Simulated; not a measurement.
**WS$_{2}$: band-structure calculation**

- system: WS$_{2}$ (slab, 3 atoms in the cell)
- method: DFT PBE+D3(BJ), scalar-relativistic, plane waves, PAW, no spin polarisation

The structure derives from an entry of the Crystallography Open Database. It belongs to a series of runs on one base structure; here: field of +0.10 V/A along the normal, atoms held.

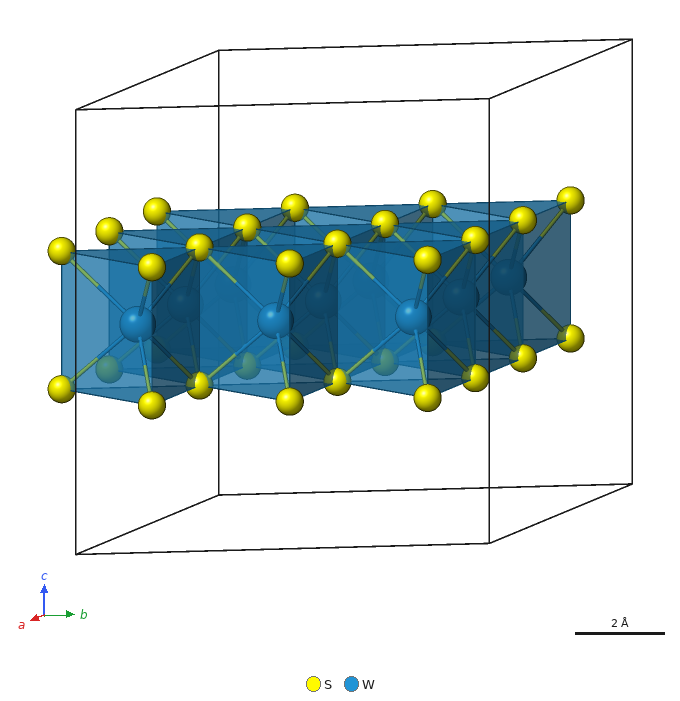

Fig. 1: The structure as given in the input (polyhedral view of the 3 × 3 repeat of the cell, with the vacuum cut short, seen slightly off an axis; polyhedra are completed across the faces of the cell).

**The input**
```yaml
crystal:
  lattice:
    - [3.159740063, 0.0, 0.0]
    - [-1.5798700315, 2.736415164, 0.0]
    - [0.0, 0.0, 32.2905332489]
  atoms:
    - { symbol: S, position: [0.3333333333, 0.6666666667, 0.451202317] }
    - { symbol: W, position: [0.6666666667, 0.3333333333, 0.5000058821] }
    - { symbol: S, position: [0.3333333333, 0.6666666667, 0.5488105816] }
  periodic: [true, true, false]
basis:
  ecutwfc: 420
kpoints:
  mp_grid: { grid: [12, 12, 1] }
  band_path:
    path:
      - [0, 0, 0]
      - [0.5, 0, 0]
      - [0.3333333333333, 0.3333333333333, 0]
      - [0, 0, 0]
    npoints: 8
hamiltonian:
  xc: pbe
  dispersion: d3bj
scf:
  occupations: { method: gaussian, width: 0.02 }
output:
  forces: true
  stress: true
  eigenvalues: true
  write_density: true
  write_potential: true
  elf: true
  volumetric_format: npy
efield:
  axis: 3
  amplitude: 0.1
```

Machine: 1 thread of AMD EPYC (Zen 3), 32 GiB of memory available, shared host.

Command:
```bash
dft run input.yaml --threads 1 --pin off --max-ram 2560MiB --backend cpu --events-out ev --progress --plain --runs-dir out
```

**Output**
```
Engine: dft, x86_64-unknown-linux-gnu
Pseudopotentials: kind: paw
Pseudopotential: S, paw, valence charge 6, recommended cutoff 420 eV (normal), S.paw
Pseudopotential: W, paw, valence charge 14, recommended cutoff 420 eV (normal), W.paw
Functional definition: PBE
  parameter kappa = 0.804
  parameter beta = 0.06672455060314922
  exchange = pbe_x(kappa = kappa, mu = beta*pi^2/3)
  correlation = pbe_c(beta = beta)
Crystal: 3 atoms, lattice volume = 279.196 Å³
Basis set: ecut = 420 eV, 5411 PW (Γ), exchange–correlation on 48×48×432 points (8 copies of the dense FFT grid, shifted against one another)
Bands: 17, of which v1, the nominal top of the filled ones, is band 13 counted from 1 (12 counted from 0)
Symmetry: 6 space group operations
k-points: 19 of 144 (time reversal used)
Non-local potential: S, projectors of the file, l = 0: 2, l = 1: 2, l = 2: 2
Non-local potential: W, projectors of the file, l = 0: 3, l = 1: 2, l = 2: 2, l = 3: 1
PAW form: soft (Blöchl's): semilocal exchange-correlation on the pseudo side does not see the compensation charge
PAW one-centre angular grid: S, 110 points (default); XC on 64 Gauss nodes
PAW one-centre angular grid: W, 590 points (default); XC on 64 Gauss nodes
Initial density: superposition of atomic densities (neutral atoms: chi_scale 0, normalization atom, screened)
Initial wavefunctions: pseudopotential atomic-orbital guess
Functional: x = pbe(κ = 0.804, μ = 0.2195149727645171), c = pbe(β = 0.06672455060314922)
SCF iter   1: F=—  HF=-12192.762440 eV  |F-HF|=—  |Δ(HF+E_count)|=         —  Δρ=2.06e-2  dr2=1.32e0  ethr=3.10e-3  p=0.026 e·Å  V_vac-E_F(+/−)=6.37/5.16 eV  ⟨swp⟩=16.8  Hψ=3493  notcnv=0
efield: sawtooth ramp at fractional position 0.7810 (placed from the atoms, in the widest stretch of the axis that holds none; the zero of the levels goes with the place), width 0.4381; the density the first Hamiltonian is built on has a dipole p = 0.026 e·Å; `efield.dipole_correction` is off, so that where the cell repeats along the axis the dipole's images put a field D = 1.66e-2 V/Å through it; the planar-averaged density in the ramp window peaks in size at 1.3e-6 e/Å³
preconditioner: auto → Resta (q_TF=auto, 1.837 Å⁻¹)  ε∞=2.1  [insulator: Δε(μ)=1.920 eV  Ē_g=9.092 eV  σ=0.020 eV  W_gap=1.00  n_scr=18 (ndim 8)  ℏωp=9.4 eV  f_vac=0.775  D(μ)=0.00/eV (n_scr^D=0)  ε∞_Penn≈2.1  vacuum switching on, ρ_ref=6.0e-3 e/Å³]
SCF iter   2: F=—  HF=-12192.404963 eV  |F-HF|=—  |Δ(HF+E_count)|=   3.57e-1  Δρ=8.83e-3  dr2=3.22e-1  ethr=3.10e-3  p=0.024 e·Å  V_vac-E_F(+/−)=6.07/4.82 eV  ⟨swp⟩=3.9  Hψ=919  notcnv=0
SCF iter   3: F=—  HF=-12192.389383 eV  |F-HF|=—  |Δ(HF+E_count)|=   1.56e-2  Δρ=6.19e-3  dr2=1.98e-1  ethr=1.24e-3  p=0.026 e·Å  V_vac-E_F(+/−)=5.19/3.99 eV  ⟨swp⟩=3.8  Hψ=726  notcnv=0
SCF iter   4: F=—  HF=-12192.357969 eV  |F-HF|=—  |Δ(HF+E_count)|=   3.14e-2  Δρ=2.02e-3  dr2=7.56e-3  ethr=7.61e-4  p=0.023 e·Å  V_vac-E_F(+/−)=5.44/4.17 eV  ⟨swp⟩=2.8  Hψ=659  notcnv=0
SCF iter   5: F=—  HF=-12192.360904 eV  |F-HF|=—  |Δ(HF+E_count)|=   2.93e-3  Δρ=8.25e-4  dr2=1.18e-2  ethr=2.91e-5  p=0.030 e·Å  V_vac-E_F(+/−)=5.27/4.16 eV  ⟨swp⟩=4.1  Hψ=907  notcnv=0
SCF iter   6: F=—  HF=-12192.359798 eV  |F-HF|=—  |Δ(HF+E_count)|=   1.11e-3  Δρ=4.49e-4  dr2=6.94e-4  ethr=2.91e-5  p=0.024 e·Å  V_vac-E_F(+/−)=5.32/4.08 eV  ⟨swp⟩=3.1  Hψ=506  notcnv=0
SCF iter   7: F=—  HF=-12192.359725 eV  |F-HF|=—  |Δ(HF+E_count)|=   7.32e-5  Δρ=9.73e-5  dr2=3.65e-5  ethr=2.67e-6  p=0.025 e·Å  V_vac-E_F(+/−)=5.31/4.08 eV  ⟨swp⟩=3.6  Hψ=758  notcnv=0
SCF iter   8: F=—  HF=-12192.359695 eV  |F-HF|=—  |Δ(HF+E_count)|=   2.98e-5  Δρ=2.38e-5  dr2=3.07e-6  ethr=1.41e-7  p=0.024 e·Å  V_vac-E_F(+/−)=5.31/4.08 eV  ⟨swp⟩=3.3  Hψ=624  notcnv=0
SCF iter   9: F=—  HF=-12192.359695 eV  |F-HF|=—  |Δ(HF+E_count)|=   2.07e-7  Δρ=1.26e-5  dr2=7.03e-7  ethr=1.18e-8  p=0.024 e·Å  V_vac-E_F(+/−)=5.31/4.08 eV  ⟨swp⟩=2.9  Hψ=657  notcnv=0
SCF iter  10: F=-12192.359695 eV  HF=-12192.359695 eV  |F-HF|=5.15e-8  |Δ(HF+E_count)|=   1.44e-7  Δρ=3.71e-6  dr2=6.01e-8  ethr=3.85e-10  p=0.024 e·Å  V_vac-E_F(+/−)=5.31/4.08 eV  ⟨swp⟩=17.6  Hψ=4236  notcnv=0
SCF 1 converged in 10 iterations: F = -12192.359695 eV  dr2 = 6.01e-8
  greatest PAW one-centre occupation: 1.000 electrons in one spin orbital (limit 2), on the W atom at site 1 (counted from 0), in its partial waves of l = 0
```

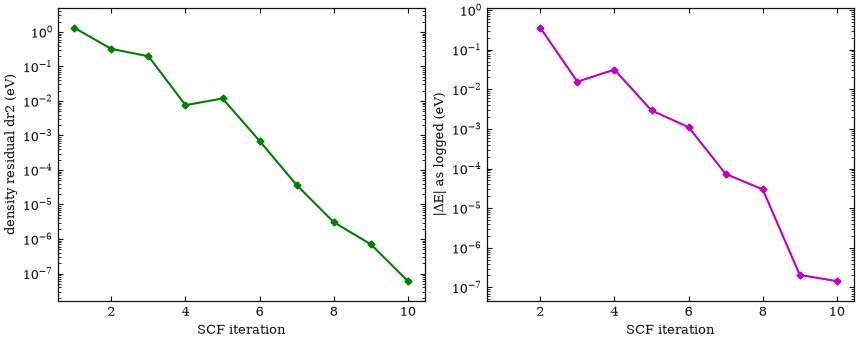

Fig. 2: Convergence of the self-consistent field: density residual dr2 and size of the energy change against the SCF iteration. The residual falls almost steadily, with no more than small rises.

```
NSCF: frozen V_eff on 25 k-points
efield: sawtooth ramp at fractional position 0.7810 (kept from the solve that this one continues, or follows in the run), width 0.4381; the density the first Hamiltonian is built on has a dipole p = 0.024 e·Å; `efield.dipole_correction` is off, so that where the cell repeats along the axis the dipole's images put a field D = 1.58e-2 V/Å through it; the planar-averaged density in the ramp window peaks in size at 1.2e-6 e/Å³
SCF converged after 10 iterations
Free energy (F): -12192.359695 eV
Harris-Foulkes:  -12192.359695 eV  (|F-HF|=5.15e-8)
Internal energy: -12192.359695 eV  (E = F + TS)
E sigma→0 (E₀):  -12192.359695 eV
Fermi energy:    -4.728423 eV
Dipole field:    D = 0.015858 V/Å  (p = 0.024468 e·Å, saw-weighted)
Work function:   not extracted (applied field tilts the vacuum); planar V_es + V_field profile in the machine report
Levels:          The Fermi level and band energies are counted from a zero that moves with the ramp; work functions are not
--- Per-component energies (eV) ---
  E_band       = -622.110815
  E_kinetic    = 666.291357
  E_local      = -48512.106064  (includes V_loc(G=0)·N_el)
  E_nonlocal   = 57.289830
  E_hartree    = 23858.225099
  E_xc         = -462.117438
  E_vxc        = -414.954746  (∫ρ·V_xc dr)
  E_paw        = -9763.126856  (= ΣΔE_a)
  E_vpaw       = -135.090725  (= ΣTr[D̂ρ^β])
  E_aug_tail   = -0.000062  (compensation charges beyond the density's cutoff)
  E_efield     = -0.002447  (sawtooth field / dipole correction)
  E_vefield    = -0.002472  (∫n·V_field dr)
  E_ewald      = 21964.116330
  E_disp       = -0.929443  (pairwise vdW)
  E_smearing   = -0.000000  (= −TS)
  E_closure    = -0.000000  (closes the sum)
  Σ components = -12192.359695   (vs F -12192.359695, Δ=0.00e0)
--- Forces (eV/Å), atoms counted from 1 ---
  atom   1  S      0.00000000     0.00000000     0.00135517
  atom   2  W      0.00000000     0.00000000    -0.00435250
  atom   3  S      0.00000000    -0.00000000     0.00299440
  max |Σ_I F_I| component: 2.93e-6 eV/Å
--- 2D stress c σ (N/m, compression-positive) ---
       -0.015756       0.000000       0.000000
       -0.000000      -0.015756       0.000000
        0.000000       0.000000       0.000000
  P = ½ c Tr σ = -0.0158 N/m
--- Band table (eV; the first three rows and the last of 19) ---
  k-point 0: bands = ["-79.6176", "-43.9122", "-43.7348", "-43.7348", "-20.5168", "-18.8831", "-12.1071", "-8.5030", "-8.5030", "-7.8798", "-7.2555", "-7.2555", "-5.8186", "-2.7490", "-2.7490", "-2.6162", "-2.6162"]
  k-point 1: bands = ["-79.6164", "-43.9077", "-43.7594", "-43.7405", "-20.3994", "-18.8392", "-11.9662", "-8.8071", "-8.3877", "-8.2505", "-7.4402", "-7.0933", "-5.8678", "-2.9143", "-2.8505", "-2.7207", "-2.5324"]
  k-point 2: bands = ["-79.6130", "-43.8956", "-43.8262", "-43.7561", "-20.0650", "-18.7146", "-11.5870", "-9.5099", "-8.8922", "-8.0703", "-7.8699", "-7.1100", "-6.1102", "-3.3450", "-2.9437", "-2.8398", "-2.0394"]
  k-point 18: bands = ["-79.5967", "-44.0021", "-43.9673", "-43.8371", "-18.0003", "-17.9266", "-11.5111", "-11.0872", "-10.2145", "-9.5831", "-8.9747", "-8.1156", "-5.6877", "-3.7692", "-2.3940", "-1.6171", "-0.0502"]
```

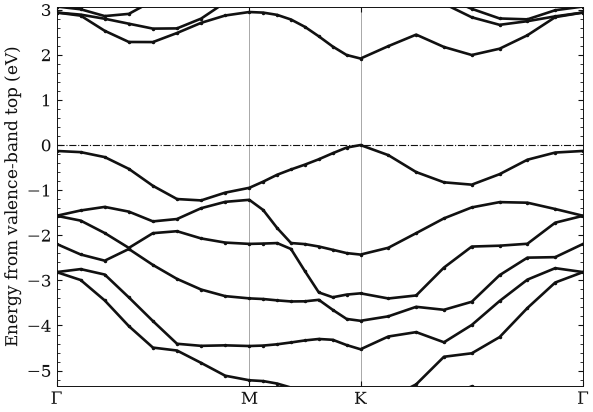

Fig. 3: Band structure along Γ–M–K–Γ, with energies from the valence-band top. There is a gap of 1.92 eV on this path, direct, at K.

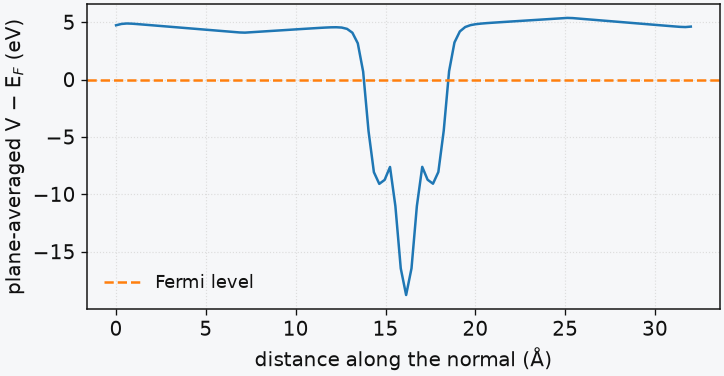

Fig. 4: Plane average of the electrostatic potential energy of an electron across the cell, from the Fermi level.

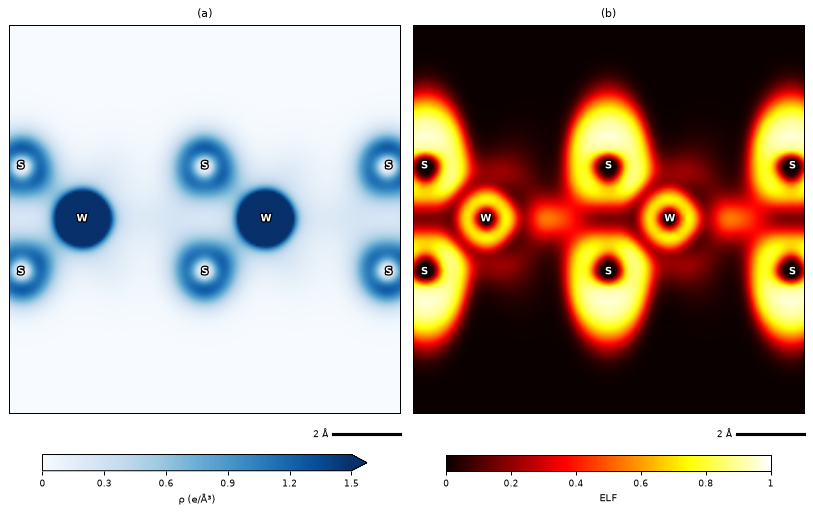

Fig. 5: (a) valence charge density (pseudo); (b) electron localisation function on the (110) plane of the calculation cell, a cut from vacuum to vacuum. Atoms in the plane: S and W. W–S (2.41 Å): ρ at the midpoint is about 0.63 e/Å³; the ELF is about 0.50 at the midpoint. The density dies away to nearly zero in the vacuum. The strong features right at W lie inside the PAW spheres (semicore, d or f shells) and say nothing about bonding. In a PAW calculation such maps are meaningful between the atoms, not at the nuclei.

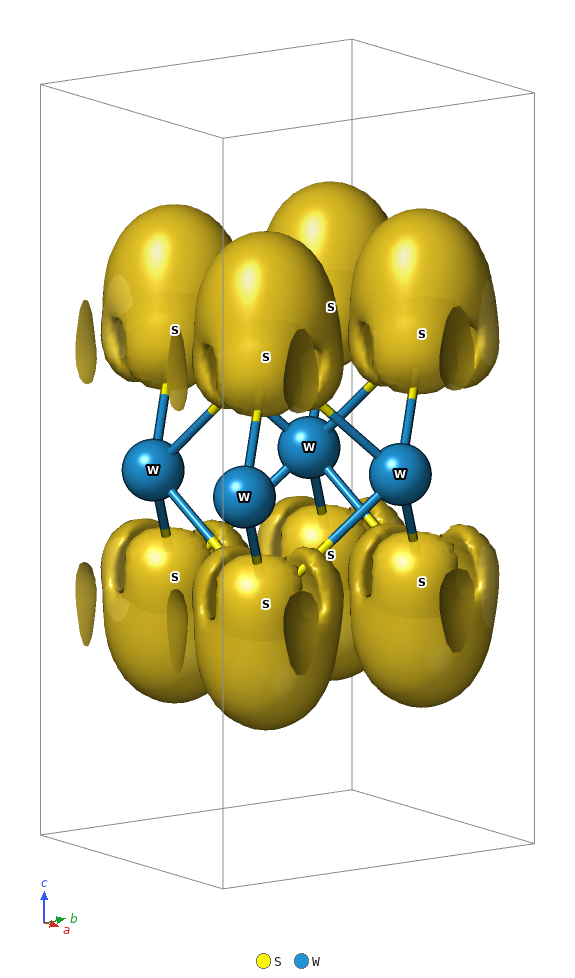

Fig. 6: Isosurface of the ELF at 0.8 (yellow), seen slightly off an axis. Only the valence region is drawn (cores and ρ < 0.01 e/Å³ removed). Sticks mark near contacts. Counts are for one cell; the picture repeats the cell along the surface.  Values along the shortest contacts: W–S (2.41 Å): the ELF is about 0.50 at the midpoint.

**Summary**

- outcome: converged
- electrons treated: 26
- free energy: −12192.3597 eV
- Fermi energy: −4.728 eV
- gap on the k-point mesh: 1.92 eV
- gap on the band path: 1.92 eV
- largest force (length of the vector): 0.004 eV/Å
- wall time: 13 s
- peak memory: 0.48 GiB

Spin–orbit coupling is left out, which matters for W.
